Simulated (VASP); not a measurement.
# A VASP study of Te (optB86b-vdW): structure first, properties next, part 2 of 4

Wanted: the relaxed cell of Te and its properties. The start is a computed cell from the Materials Project.

VASP 6.6.1; optB86b-vdW; plane waves and PAW (Te).

Still holding for the runs below: The k-mesh is coarse for a metal.

So far. Step 2 (Relaxing cell and atoms (optB86b-vdW)): It ends with a largest force of 0.010 eV/Å and a pressure of 0.02 GPa.

## (3) Second relaxation

A relaxation keeps the plane waves of the cell it began with, so it is repeated from the new cell, on a basis made for it.

INCAR reads:

```
SYSTEM = Te
PREC = Accurate
ENCUT = 400
EDIFF = 1E-06
NELM = 100
ISMEAR = 0
SIGMA = 0.05
LREAL = .FALSE.
ALGO = Normal
GGA = MK
AGGAC = 0
LUSE_VDW = .TRUE.
PARAM1 = 0.1234
PARAM2 = 1
LASPH = .TRUE.
NBANDS = 15
LORBIT = 11
LWAVE = .FALSE.
LCHARG = .FALSE.
KPAR = 2
IBRION = 2
NSW = 60
ISIF = 3
EDIFFG = -0.01
```

POSCAR reads:

```
Te
1.0
    3.7912755615     -2.1565374424      0.0128929789
    3.7912755615      2.1565374424      0.0128929789
   -0.0730910830      0.0000000000      5.9295237787
Te
3
Direct
    0.6843776954      0.6843776954      0.6639849155
    0.3156223046      0.3156223046      0.3360150845
    0.0000000000      0.0000000000      0.0000000000
```

KPOINTS reads:

```
Automatic mesh
0
Gamma
7 7 5
0 0 0
```

PAW data sets: Te (PBE family, release 64).

Started as:

```sh
> mpirun -np 2 vasp_std
```

Log:

```text
[banner, memory and clock lines left out]
running    2 mpi-ranks, on    1 nodes
 distrk:  each k-point on    1 cores,    2 groups
 distr:  one band on    1 cores,    1 groups

 POSCAR found type information on POSCAR Te
 POSCAR found :  1 types and       3 ions
 [... a notice as in an earlier step ...]

 [... a notice as in an earlier step ...]

 LDA part: xc-table for (Slater+PW92), standard interpolation
 POSCAR, INCAR and KPOINTS ok, starting setup
 FFT: planning ... GRIDC
 FFT: planning ... GRID_SOFT
 FFT: planning ... GRID
 WAVECAR not read
 entering main loop
       N       E                     dE             d eps       ncg     rms          rms(c)
DAV:   1     0.651770927854E+02    0.65177E+02   -0.55281E+03  2160   0.765E+02
DAV:   2    -0.300016871665E+00   -0.65477E+02   -0.62405E+02  2924   0.129E+02
DAV:   3    -0.383535915032E+01   -0.35353E+01   -0.35088E+01  2468   0.330E+01
DAV:   4    -0.389345174563E+01   -0.58093E-01   -0.58067E-01  3236   0.519E+00
DAV:   5    -0.389414005950E+01   -0.68831E-03   -0.68830E-03  2742   0.467E-01    0.131E+01
DAV:   6    -0.389495786286E+01   -0.81780E-03   -0.15915E-02  2741   0.758E-01    0.802E+00
DAV:   7    -0.390056268465E+01   -0.56048E-02   -0.17636E-02  2678   0.915E-01    0.298E-01
DAV:   8    -0.390040788521E+01    0.15480E-03   -0.18245E-03  2678   0.275E-01    0.118E-01
DAV:   9    -0.390038995137E+01    0.17934E-04   -0.31272E-04  2755   0.109E-01    0.607E-02
DAV:  10    -0.390041085665E+01   -0.20905E-04   -0.87090E-05  2664   0.551E-02    0.236E-02
DAV:  11    -0.390041145506E+01   -0.59841E-06   -0.12702E-05  2755   0.219E-02    0.631E-03
DAV:  12    -0.390041183127E+01   -0.37621E-06   -0.10882E-06  2039   0.728E-03
   1 F= -.39004118E+01 E0= -.38994932E+01  d E =-.390041E+01
 curvature:   0.00 expect dE= 0.000E+00 dE for cont linesearch  0.000E+00
 trial: gam= 0.00000 g(F)=  0.904E-05 g(S)=  0.161E-04 ort = 0.000E+00 (trialstep = 0.100E+01)
 search vector abs. value=  0.251E-04
 reached required accuracy - stopping structural energy minimisation
```

The job ended after 38 s (2 MPI ranks of Intel Xeon 6975P-C (Granite Rapids), shared host; peak memory 0.8 GiB; 73 s of CPU time).

Parts of OUTCAR (step 3):

```text
  LATTYP: Found a base centered monoclinic cell.
 ALAT       =     7.5825949680
 B/A-ratio  =     0.5688125112
 C/A-ratio  =     0.7820507716
 COS(beta)  =    -0.0089252098

The static configuration has the point symmetry C_2h.

 Found     72 irreducible k-points:

   dimension x,y,z NGX =    28 NGY =   28 NGZ =   40
   dimension x,y,z NGXF=    56 NGYF=   56 NGZF=   80

   ENCUT  =  400.0 eV  29.40 Ry    5.42 a.u.   7.11  7.11  9.67*2*pi/ulx,y,z

   NELECT =      18.0000    total number of electrons

 E-fermi :   6.5318

 k-point     1 :       0.0000    0.0000    0.0000
  band No.  band energies     occupation
    ...
      5       3.9531      2.00000
      6       4.2987      2.00000
      7       4.4481      2.00000
      8       4.7342      2.00000
      9       4.8204      2.00000
     10       7.5338      0.00000
     11       7.5365      0.00000
     12       8.0626      0.00000
     13      11.4430      0.00000
     14      11.6737      0.00000
    ...

 k-point     2 :       0.1429   -0.0000   -0.0000
  band No.  band energies     occupation
    ...
      5       3.1935      2.00000
      6       3.5041      2.00000
      7       5.2090      2.00000
      8       5.3997      2.00000
      9       6.3451      2.00000
     10       6.6679      0.00012
     11       7.3109      0.00000
     12       7.6984      0.00000
     13      10.7464      0.00000
     14      11.4808      0.00000
    ...

Total vdW correction in eV:      3.4559327

  Total        0.0020708     -0.0020395      0.0295565      0.0000000      0.0000000     -0.0076592
  in kB        0.0342168     -0.0336994      0.4883747      0.0000000      0.0000000     -0.1265563
  external PRESSURE =       0.1629640 kB  Pullay stress =       0.0000000 kB

  energy-cutoff  :      400.00
  volume of cell :       96.96
      direct lattice vectors                 reciprocal lattice vectors
     3.791275562 -2.156537442  0.012892979     0.131876207 -0.231853150  0.001625590
     3.791275562  2.156537442  0.012892979     0.131876207  0.231853150  0.001625590
    -0.073091083  0.000000000  5.929523779    -0.000573495  0.000000000  0.168640538

 POSITION                                       TOTAL-FORCE (eV/Angst)
 -----------------------------------------------------------------------------------
      5.14080      0.00000      3.95476        -0.009357      0.000000      0.002485
      2.36866      0.00000      2.00055         0.009357      0.000000     -0.002485
      0.00000      0.00000      0.00000         0.000000      0.000000      0.000000
 -----------------------------------------------------------------------------------
    total drift:                                0.000000      0.000000     -0.000000

  FREE ENERGIE OF THE ION-ELECTRON SYSTEM (eV)
  ---------------------------------------------------
  free  energy   TOTEN  =        -3.9004118313 eV

  energy  without entropy=       -3.8985746317  energy(sigma->0) =       -3.89949323

Total vdW correction in eV:      3.4558817

[... 4 parts as in an earlier step ...]

[... 7 further parts left out ...]
```

Little changed from the start: no atom moved by 0.005 Å and no cell edge by 0.1 %.

Numbers from this step:

* energy at zero smearing: -3.899 eV
* pressure: 0.01630 GPa
* SCF cycles over all ionic steps: 12

It ends with a largest force of 0.010 eV/Å and a pressure of 0.02 GPa. The volume moved by under 0.01 %: the run met its threshold at the first step.

## (4) Density, ELF and potential (optB86b-vdW)

The relaxed cell gets a fresh self-consistent run, on a basis set for its own volume, to fix the density and to check the remaining stress.

Edit INCAR of step 3 so:

```diff
@@ -18,7 +18,5 @@
 LWAVE = .FALSE.
-LCHARG = .FALSE.
-KPAR = 2
-IBRION = 2
-NSW = 60
-ISIF = 3
-EDIFFG = -0.01
+LCHARG = .TRUE.
+ISIF = 2
+LELF = .TRUE.
+LVHAR = .TRUE.
```

POSCAR is that of step 3.

KPOINTS is that of step 3.

Started as:

```sh
> mpirun -np 2 vasp_std
```

Log:

```text
[banner, memory and clock lines left out]
running    2 mpi-ranks, on    1 nodes
 distrk:  each k-point on    2 cores,    1 groups
 distr:  one band on    1 cores,    2 groups

 POSCAR found type information on POSCAR Te
 POSCAR found :  1 types and       3 ions
 [... a notice as in an earlier step ...]

 [... a notice as in an earlier step ...]

 LDA part: xc-table for (Slater+PW92), standard interpolation
|                                                                             |
|           W    W    AA    RRRRR   N    N  II  N    N   GGGG   !!!           |
|           W    W   A  A   R    R  NN   N  II  NN   N  G    G  !!!           |
|           W    W  A    A  R    R  N N  N  II  N N  N  G       !!!           |
|           W WW W  AAAAAA  RRRRR   N  N N  II  N  N N  G  GGG   !            |
|           WW  WW  A    A  R   R   N   NN  II  N   NN  G    G                |
|           W    W  A    A  R    R  N    N  II  N    N   GGGG   !!!           |
|                                                                             |
|     The number of bands has been changed from the values supplied in        |
|     The orbitals not found in the WAVECAR file will be initialized with     |
|     random numbers, which is usually adequate. For correlated               |
|     calculations, however, you should redo the groundstate calculation.     |
|     I found NBANDS = 15. Now, NBANDS = 16.                                  |
|                                                                             |

 POSCAR, INCAR and KPOINTS ok, starting setup
 FFT: planning ... GRIDC
 FFT: planning ... GRID_SOFT
 FFT: planning ... GRID
 WAVECAR not read
 entering main loop
       N       E                     dE             d eps       ncg     rms          rms(c)
DAV:   1     0.632902318916E+02    0.63290E+02   -0.54706E+03  2304   0.716E+02
DAV:   2    -0.513472555559E+00   -0.63804E+02   -0.60999E+02  3128   0.123E+02
DAV:   3    -0.384120075358E+01   -0.33277E+01   -0.33029E+01  2752   0.306E+01
DAV:   4    -0.389365800020E+01   -0.52457E-01   -0.52452E-01  3656   0.467E+00
DAV:   5    -0.389414854713E+01   -0.49055E-03   -0.49055E-03  2936   0.369E-01    0.131E+01
DAV:   6    -0.389496816609E+01   -0.81962E-03   -0.15328E-02  3112   0.708E-01    0.802E+00
DAV:   7    -0.390056489725E+01   -0.55967E-02   -0.17274E-02  2968   0.860E-01    0.301E-01
DAV:   8    -0.390040637697E+01    0.15852E-03   -0.18229E-03  2952   0.260E-01    0.116E-01
DAV:   9    -0.390038995954E+01    0.16417E-04   -0.29989E-04  3120   0.102E-01    0.604E-02
DAV:  10    -0.390041089188E+01   -0.20932E-04   -0.84773E-05  2888   0.517E-02    0.230E-02
DAV:  11    -0.390041144401E+01   -0.55214E-06   -0.12382E-05  3008   0.205E-02    0.650E-03
DAV:  12    -0.390041184081E+01   -0.39680E-06   -0.10529E-06  2296   0.679E-03
   1 F= -.39004118E+01 E0= -.38994932E+01  d E =-.183721E-02
```

It took 26 s on 2 MPI ranks; peak memory 0.6 GiB; 50 s of CPU time.

OUTCAR, selected parts (step 4):

```text
The static configuration has the point symmetry C_2h.

 Found     72 irreducible k-points:

   k-points           NKPTS =     72   k-points in BZ     NKDIM =     72   number of bands    NBANDS=     16

   NELECT =      18.0000    total number of electrons

 E-fermi :   6.5318

 k-point     1 :       0.0000    0.0000    0.0000
  band No.  band energies     occupation
    ...
      5       3.9531      2.00000
      6       4.2987      2.00000
      7       4.4481      2.00000
      8       4.7343      2.00000
      9       4.8204      2.00000
     10       7.5338      0.00000
     11       7.5365      0.00000
     12       8.0626      0.00000
     13      11.4430      0.00000
     14      11.6737      0.00000
    ...

 k-point     3 :       0.2857   -0.0000    0.0000
  band No.  band energies     occupation
    ...
      5       2.3403      2.00000
      6       2.8442      2.00000
      7       4.5536      2.00000
      8       5.7379      2.00000
      9       5.9803      2.00000
     10       6.8970      0.00000
     11       7.2031      0.00000
     12       8.5563      0.00000
     13       9.5723      0.00000
     14      12.1866      0.00000
    ...

Total vdW correction in eV:      3.4559327

  Total        0.0019659     -0.0020698      0.0295373      0.0000000      0.0000000     -0.0076809
  in kB        0.0324836     -0.0341995      0.4880568      0.0000000      0.0000000     -0.1269156
  external PRESSURE =       0.1621136 kB  Pullay stress =       0.0000000 kB

 POSITION                                       TOTAL-FORCE (eV/Angst)
 -----------------------------------------------------------------------------------
      5.14080      0.00000      3.95476        -0.009349      0.000000      0.002478
      2.36866      0.00000      2.00055         0.009349      0.000000     -0.002478
      0.00000      0.00000      0.00000        -0.000000      0.000000      0.000000
 -----------------------------------------------------------------------------------
    total drift:                                0.000000      0.000000     -0.000000

  FREE ENERGIE OF THE ION-ELECTRON SYSTEM (eV)
  ---------------------------------------------------
  free  energy   TOTEN  =        -3.9004118408 eV

  energy  without entropy=       -3.8985746313  energy(sigma->0) =       -3.89949324

Total vdW correction in eV:      3.4558810

[... 11 parts as in an earlier step ...]

[... 2 further parts left out ...]
```

This step gave:

```
SCF cycles : 12
bands      : 16
pressure   : 0.01621 GPa
```

Valence electrons inside each PAW sphere by angular momentum. Sphere charges, by row:

```
atom  s (e)  p (e)  d (e)  tot (e)
 Te1  1.444  1.782  0.044     3.27
 Te2  1.444  1.782  0.044     3.27
 Te3  1.442  1.788  0.042    3.272
```

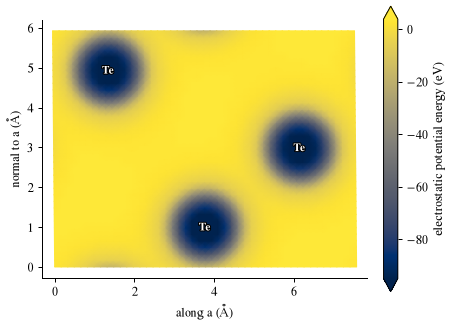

Electrostatic potential energy in the ac plane of the conventional cell at fractional y = 0.000, with atoms of Te within 0.2 Å of it. With pseudopotentials it is smooth inside the atoms' cores, unlike the true potential. The map starts off the cell's origin, so that atoms lie inside it.

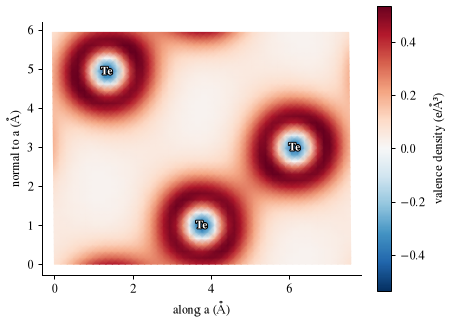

Valence density in the ac plane of the conventional cell at fractional y = 0.000, with atoms of Te within 0.2 Å of it. It is the smooth field of the valence electrons, not physical close to the nuclei. The map starts off the cell's origin, so that atoms lie inside it.

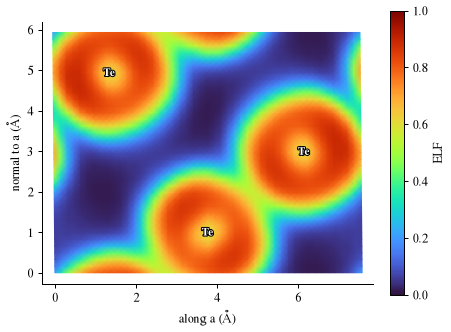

ELF in the ac plane of the conventional cell at fractional y = 0.000, with atoms of Te within 0.2 Å of it. It is the smooth field of the valence electrons, not physical close to the nuclei. The map starts off the cell's origin, so that atoms lie inside it.

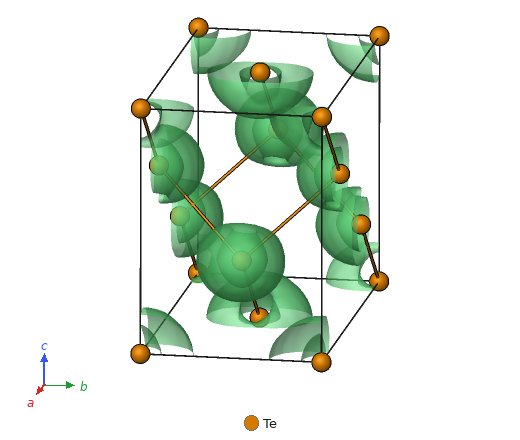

Surface of ELF = 0.81. Bonds to atoms that aren't drawn are left out.

In this run the pressure is 0.02 GPa, small enough to go on.

## (5) Band structure (optB86b-vdW)

The mesh alone shows little of the dispersion and can miss band extrema, so KPOINTS_OPT adds a path through the symmetry points after the self-consistent cycle.

Edit INCAR of step 4 so:

```diff
@@ -15,8 +15,6 @@
 LASPH = .TRUE.
-NBANDS = 15
+NBANDS = 22
 LORBIT = 11
 LWAVE = .FALSE.
-LCHARG = .TRUE.
-ISIF = 2
-LELF = .TRUE.
-LVHAR = .TRUE.
+LCHARG = .FALSE.
+KPAR = 2
```

POSCAR is that of step 4.

KPOINTS is that of step 4.

KPOINTS_OPT reads:

```
Line mode
16
Line-mode
Reciprocal
  0.00000000   0.00000000   0.00000000 GAMMA
  0.50000000   0.50000000  -1.00000000 Y

  0.50000000   0.50000000  -1.00000000 Y
  0.09972609   0.09972609  -1.48743224 F

  0.09972609   0.09972609  -1.48743224 F
  0.50000000   0.50000000  -0.50000000 L

  0.50000000   0.50000000  -0.50000000 L
  0.67002984   0.32997016  -0.50000000 I

  0.32997016  -0.32997016   0.50000000 I1
  0.00000000   0.00000000   0.50000000 Z

  0.00000000   0.00000000   0.50000000 Z
  0.90027391   0.90027391   0.48743224 F1

  0.50000000   0.50000000  -1.00000000 Y
  0.53868863   0.46131137  -1.00000000 X1

  0.46131137  -0.46131137   0.00000000 X
  0.00000000   0.00000000   0.00000000 GAMMA

  0.00000000   0.00000000   0.00000000 GAMMA
  0.50000000   0.00000000  -0.50000000 N

  0.50000000   0.00000000   0.00000000 M
  0.00000000   0.00000000   0.00000000 GAMMA
```

Started as:

```sh
> mpirun -np 2 vasp_std
```

Log:

```text
[... set-up lines as in an earlier step ...]
 entering main loop
       N       E                     dE             d eps       ncg     rms          rms(c)
DAV:   1     0.593393286126E+02    0.59339E+02   -0.52165E+03  3168   0.518E+02
DAV:   2    -0.448031166009E+00   -0.59787E+02   -0.56837E+02  4152   0.102E+02
DAV:   3    -0.383963688350E+01   -0.33916E+01   -0.33570E+01  3982   0.237E+01
DAV:   4    -0.389296096511E+01   -0.53324E-01   -0.53315E-01  3914   0.362E+00
DAV:   5    -0.389412135474E+01   -0.11604E-02   -0.11604E-02  4012   0.505E-01    0.130E+01
DAV:   6    -0.389497168492E+01   -0.85033E-03   -0.12151E-02  3758   0.522E-01    0.801E+00
DAV:   7    -0.390063169973E+01   -0.56600E-02   -0.15403E-02  3770   0.638E-01    0.297E-01
DAV:   8    -0.390040692430E+01    0.22478E-03   -0.17773E-03  3750   0.202E-01    0.119E-01
DAV:   9    -0.390039181094E+01    0.15113E-04   -0.25138E-04  3828   0.752E-02    0.639E-02
DAV:  10    -0.390041190772E+01   -0.20097E-04   -0.74194E-05  3674   0.382E-02    0.211E-02
DAV:  11    -0.390041152525E+01    0.38247E-06   -0.10241E-05  3754   0.148E-02    0.728E-03
DAV:  12    -0.390041188232E+01   -0.35707E-06   -0.10025E-06  3124   0.493E-03
   1 F= -.39004119E+01 E0= -.38994933E+01  d E =-.183721E-02
 Start KPOINTS_OPT (optional k-point list driver)
k-point batch [1-72\160]
       N       E                     dE             ncg
DAV:   1     0.576603795229E+04   -0.19446E+05     3168
DAV:   2     0.141097471109E+04   -0.43551E+04     4148
DAV:   3     0.115953279862E+04   -0.25144E+03     3994
DAV:   4     0.115553034722E+04   -0.40025E+01     3914
DAV:   5     0.115544608463E+04   -0.84263E-01     4096
DAV:   6     0.115544267645E+04   -0.34082E-02     4196
DAV:   7     0.115544260556E+04   -0.70885E-04     3856
DAV:   8     0.115544260231E+04   -0.32556E-05     2926
DAV:   9     0.115544260218E+04   -0.12687E-06     2634
[...]
k-point batch [145-160\160]
       N       E                     dE             ncg
DAV:   1     0.198882197567E+05   -0.23788E+04      704
DAV:   2     0.189102111079E+05   -0.97801E+03      950
DAV:   3     0.188479898027E+05   -0.62221E+02      826
DAV:   4     0.188470135959E+05   -0.97621E+00      832
DAV:   5     0.188469886647E+05   -0.24931E-01      892
DAV:   6     0.188469876592E+05   -0.10055E-02      898
DAV:   7     0.188469876327E+05   -0.26511E-04      888
DAV:   8     0.188469876314E+05   -0.12324E-05      710
DAV:   9     0.188469876314E+05   -0.52507E-07      592
```

The job ended after 69 s (2 MPI ranks; peak memory 0.92 GiB; 2.3 min of CPU time).

From OUTCAR (step 5):

```text
   k-points           NKPTS =     72   k-points in BZ     NKDIM =     72   number of bands    NBANDS=     22

   NELECT =      18.0000    total number of electrons

 E-fermi :   6.5318

 k-point     2 :       0.1429   -0.0000   -0.0000
  band No.  band energies     occupation
    ...
      5       3.1935      2.00000
      6       3.5041      2.00000
      7       5.2091      2.00000
      8       5.3997      2.00000
      9       6.3451      2.00000
     10       6.6679      0.00012
     11       7.3109      0.00000
     12       7.6984      0.00000
     13      10.7464      0.00000
     14      11.4808      0.00000
    ...

Total vdW correction in eV:      3.4559318

  Total        0.0017688     -0.0021707      0.0294322      0.0000000      0.0000000     -0.0077273
  in kB        0.0292274     -0.0358676      0.4863212      0.0000000      0.0000000     -0.1276807
  external PRESSURE =       0.1598937 kB  Pullay stress =       0.0000000 kB

 POSITION                                       TOTAL-FORCE (eV/Angst)
 -----------------------------------------------------------------------------------
      5.14080      0.00000      3.95476        -0.009328      0.000000      0.002472
      2.36866      0.00000      2.00055         0.009328      0.000000     -0.002472
      0.00000      0.00000      0.00000        -0.000000      0.000000      0.000000
 -----------------------------------------------------------------------------------
    total drift:                                0.000000      0.000000     -0.000000

  FREE ENERGIE OF THE ION-ELECTRON SYSTEM (eV)
  ---------------------------------------------------
  free  energy   TOTEN  =        -3.9004118823 eV

  energy  without entropy=       -3.8985746707  energy(sigma->0) =       -3.89949328

Total vdW correction in eV:      3.4558772

[... 10 parts as in an earlier step ...]

[... 6 further parts left out ...]
```

Spin-orbit coupling is off here; with elements this heavy it splits and shifts levels by tenths of an eV or more. The path was typed for another setting of this lattice: F, F1, X, X1 and Y lie outside the first zone, so these labels don't mark the standard points and true extrema may be missed.

Numbers from this step:

```yaml
bands: 22
pressure: 0.01599 GPa
```

Electronic bands along the path, in eV, zero at the Fermi level; # counts the bands kept:

```
     point     #4     #5     #6     #7     #8     #9   #10   #11
         Γ  -2.23  -2.08  -1.80  -1.71   1.00   1.00  1.53  4.91
         Y  -4.12  -4.05  -0.35  -0.07  -0.07   0.18  2.30  3.70
         F  -2.64  -2.19  -1.32  -1.06   0.24   0.51  1.23  4.02
         L  -3.24  -3.14  -2.80  -0.07   0.26   2.33  2.55  4.29
         I  -5.30  -0.30  -0.10   0.20   0.22   0.31  0.65  6.10
jump to I1  -5.30  -0.30  -0.10   0.20   0.22   0.31  0.65  6.10
         Z  -2.67  -1.06  -0.86  -0.40  -0.29  -0.17  0.02  3.81
        F1  -2.64  -2.19  -1.32  -1.06   0.24   0.51  1.23  4.02
 jump to Y  -4.12  -4.05  -0.35  -0.07  -0.07   0.18  2.30  3.70
        X1  -4.14  -3.99  -1.15  -0.90   0.74   1.02  2.51  3.66
 jump to X  -4.14  -3.99  -1.15  -0.90   0.74   1.02  2.51  3.66
         Γ  -2.23  -2.08  -1.80  -1.71   1.00   1.00  1.53  4.91
         N  -3.41  -2.85  -2.82  -0.12   0.20   2.14  2.65  4.35
 jump to M  -4.21  -3.96  -0.52  -0.51   0.18   0.25  2.30  3.64
         Γ  -2.23  -2.08  -1.80  -1.71   1.00   1.00  1.53  4.91
```

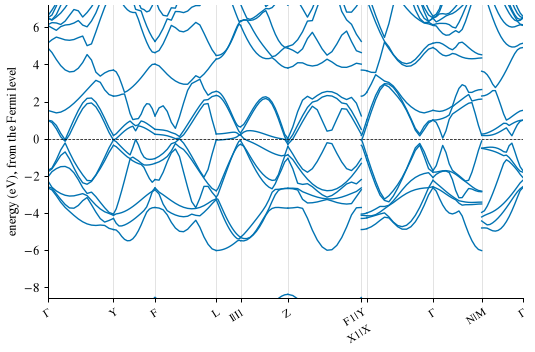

Electronic bands along the path.

There is no gap at this level.

[end of part 2 of 4]

[Lines on the potential files, build, host, timing and source positions are cut from VASP's logs without a mark.]

[Logs are printed without paths, hosts, clocks, repeated set-up lines and the standing remarks that a program may print on its own settings, such as how far it seeks lower states.]

[Hosts, paths, dates, database ids (printed as entryN), source tags and the programs' standing remarks are cut or masked in the printed files.]

[A measured line is paired with the nearest computed mode of its activity, which favours agreement.]

[In band tables of VASP the shares of atoms and orbitals are scaled to a sum of 1 inside the atoms' spheres.]
